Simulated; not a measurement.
# MgS: what strain does to the gap

MgS (space group F4̄3m, No. 216), with a = 5.664 Å. The plane perpendicular to [111] was stretched or squeezed and the cell left free along [111], as in a thin film on a substrate; bands by the unnamed code with r²SCAN. The gap is that between the band edges, searched over the whole zone.

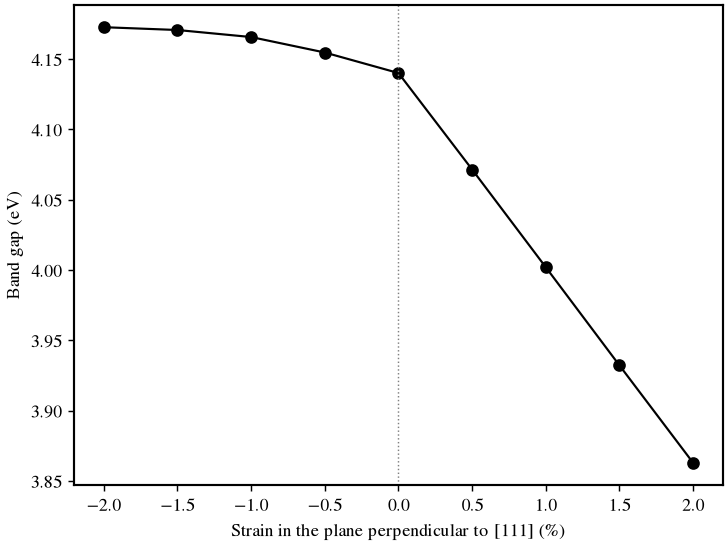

The gap is 4.14 eV without strain. At 0.5 % of compression it widens by 15 meV, at 0.5 % of stretching it narrows by 69 meV. The two slopes differ since strain splits band edges that are degenerate in the cubic crystal. Gaps from r²SCAN tend to fall short of measured ones. MgS normally takes another structure (Fm3̄m).

Values given without a source come from calculations.

Wall times in the study that this comes from, which may hold more runs than are used here (unnamed code, r2SCAN, MgS, 2 atoms, k-mesh 6×6×6, cutoff 500 eV), all on 4 threads of Intel Xeon Platinum 8559C (Emerald Rapids), shared host:

| run | dense mesh | runs | wall time |
| --- | --- | --- | --- |
| SCF | – | 2 | 0.59 to 1.8 s each |
| cell relaxation | – | 2 | 1.6 to 1.8 s each |
| SCF, dense-mesh levels and bands, from a saved state | 12×12×12 | 9 | 1.4 to 3 s each |
| SCF and states at listed k-points, from a saved state | – | 17 | 0.91 to 2.7 s each |
| relaxation of atoms | – | 11 | 3.1 to 3.9 s each |

Each time is that of one step. Some steps read the files of earlier runs, which need not all be listed here.
